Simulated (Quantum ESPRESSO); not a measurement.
## Si: heat capacity C_V against temperature, fitted and tested on a withheld row

The database entry behind the starting cell differs from later determinations by our own check (about 0.1 % short), so it need not match the best structure at ambient conditions.

System: Si, 2 Si in the cell, space group Fd-3m. Cell as run: a = 3.814, b = 3.814, c = 3.814 Å, angles 60.0, 60.0, 60.0°, 2 atoms. From the study “Si (Fd-3m): interpolated phonons against the q mesh”.

Method: DFT LDA, scalar-relativistic, plane waves, PseudoDojo norm-conserving pseudopotentials (Quantum ESPRESSO 7.5). Settings shared by all rows: cutoff 32 Ry, 8×8×8 k-mesh, fixed occupations, 4×4×4 q-mesh, acoustic sum rule “simple”, DOS mesh 14×14×14. The two densest meshes still part, so the bands between solved points are not converged. Each mesh is exact only on its own points: even meshes hold the zone-boundary points at one half, odd ones interpolate them. These are harmonic frequencies at zero temperature: anharmonic shifts and linewidths and thermal expansion are left out.

Harmonic thermodynamic functions per atom, summed over the density of states scaled to three modes an atom; melting is ignored.

The table, with one value held back:

| temperature (K) | heat capacity C_V (J/mol-atom/K) |
| --- | --- |
| 0 | 0.00 |
| 50 | 2.55 |
| 100 | 7.68 |
| 200 | 15.79 |
| 300 | 19.89 |
| 400 | 21.84 |
| 500 | 22.88 |
| 600 | 23.47 |
| 700 | 23.85 |
| 800 | 24.10 |
| 900 | 24.27 |
| 1000 | ? |

Q: Choose a law, fit it, and give the withheld heat capacity C_V (temperature = 1000 K).

**Law.** At high temperature the harmonic heat capacity approaches 3R as C_V = 3R (1 − Θ²/20T² + b/T⁴), a parabola in 1/T², with Θ the second-moment Debye temperature. Only rows above 0.85 × 3R are used. In symbols, C_V = c0 + c1 w + c2 w², w = 10⁴/T², with heat capacity C_V in J/mol-atom/K.

**Fit.** Least squares on 6 rows gives c0 = 24.9361, c1 = -55.0264 and c2 = 88.0015.

| temperature (K) | w | computed | fit | computed − fit |
| --- | --- | --- | --- | --- |
| 400 | 0.0625 | 21.84 | 21.841 | -0.001 |
| 500 | 0.04 | 22.88 | 22.876 | 0.004 |
| 600 | 0.027778 | 23.47 | 23.475 | -0.005 |
| 700 | 0.020408 | 23.85 | 23.850 | 0.000 |
| 800 | 0.015625 | 24.10 | 24.098 | 0.002 |
| 900 | 0.012346 | 24.27 | 24.270 | 0.000 |

The intercept, 24.94, stands against 3R = 24.94 J/(mol K). From the linear term, Θ = √(−20 × 10⁴ c1 / c0) = 664 K.

**Prediction.** At temperature = 1000 K, w = 0.01, so the law predicts 24.395 J/mol-atom/K. The computed value is 24.40 J/mol-atom/K, within one unit of its last digit of the prediction. The row lies beyond the fitted rows, so this is an extrapolation. The miss is of the size of the rounding of the printed values.

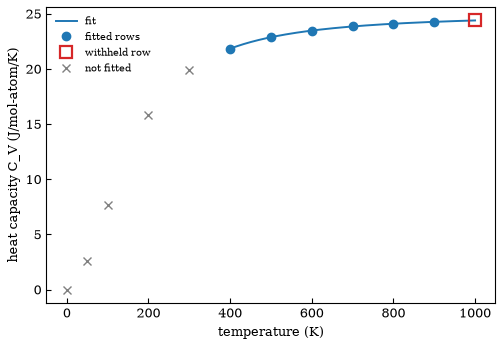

The rows, the fitted law and the withheld row.

Wall times in the study that this comes from, which may hold more runs than are used here (LDA, Si, 2 atoms, k-mesh 8×8×8, cutoff 32 Ry), on shared hosts:

| program | run | q-mesh | hardware | wall time |
| --- | --- | --- | --- | --- |
| Quantum ESPRESSO's pw.x | SCF | – | 4 MPI ranks of AMD EPYC 7B13 (Zen 3) | 1.9 s |
| Quantum ESPRESSO's ph.x | phonons by linear response | 4×4×4 | 4 MPI ranks of AMD EPYC 7B13 (Zen 3) | 4.1 min |
| Quantum ESPRESSO's matdyn.x | phonon density of states | 4×4×4 | 1 thread of AMD EPYC 7B13 (Zen 3) | 4.6 s |

Each time is that of one step. Some steps read the files of earlier runs, which need not all be listed here.

[Hosts, paths, dates, database ids (printed as entryN), source tags and the programs' standing remarks are cut or masked in the printed files.]
